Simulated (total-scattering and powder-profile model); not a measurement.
# Sr₃FeMoO₇: how vibrations blur the distances

Sr₃FeMoO₇ in the tetragonal space group I4mm, a = 4.037 Å and c = 20.707 Å (computed by DFT). G(r) was computed for X-rays from the same positions with three strengths of thermal motion, and cut at Q = 18 Å⁻¹, which leaves small ripples.

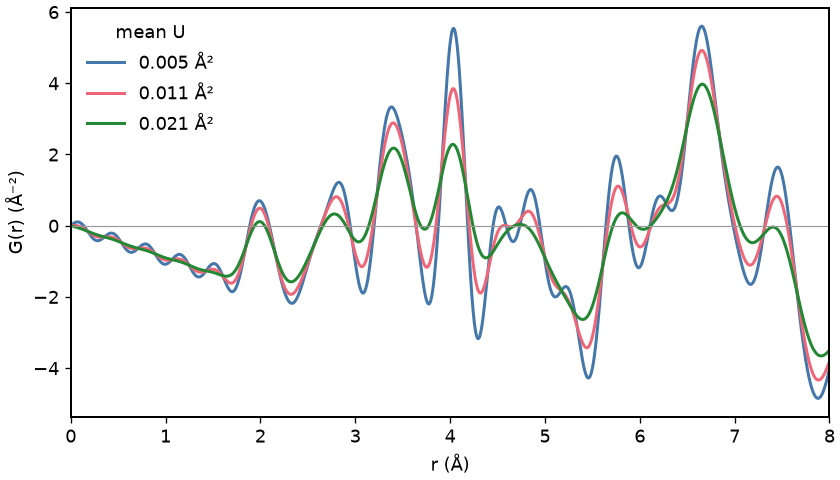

The highest peak shown, at 6.65 Å, sinks from 5.6 to 4.0 Å⁻² as the mean square displacement of the atoms (along one direction) goes from 0.005 to 0.021 Å². A pair's distance spreads by the displacements of both atoms, so its peak has the variance Uᵢ + Uⱼ; the number of pairs, and with it the area, stays. The model lets near neighbours move partly together, which keeps the first peaks sharper than the far ones. The run says nothing on whether this crystal structure is the stable one.
